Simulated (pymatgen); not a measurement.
# What a change of the lattice constants does to the lines of InCl₃

InCl₃ in the hexagonal space group P6₃/mmc, with a = 9.589 Å and c = 3.411 Å (computed by DFT). Kinematic patterns for X-rays of 0.8266 Å, computed for this cell and for copies with all axes scaled by +0.5 % and +2.0 %.

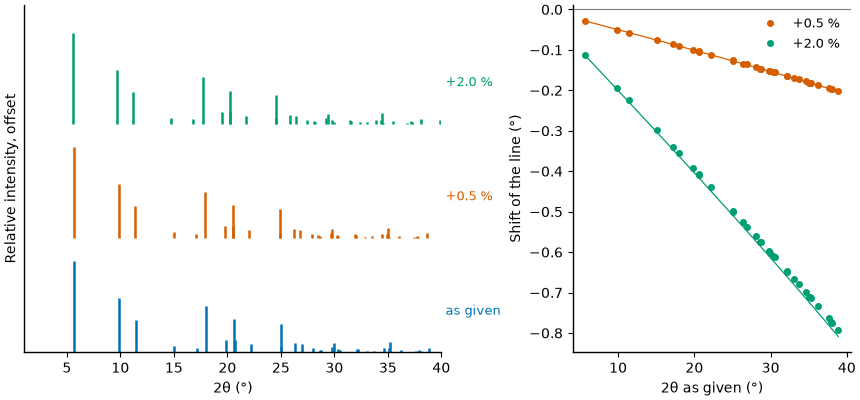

When every axis grows by 2.0 %, (100) at 5.71° moves by −0.11° and (412) at 38.87° by −0.79°. Differentiating Bragg's law gives Δ(2θ) = −2 tan θ · Δd/d (the curves on the right), so the same strain shifts lines at high angles most. That's why lattice constants are best taken from them. Whether InCl₃ takes this structure at room conditions isn't tested here.

Run times and hardware (pymatgen, X-ray powder pattern, InCl3): 3 runs, 1.2 to 1.3 s each, on 1 thread of Arm Neoverse V2, shared host.
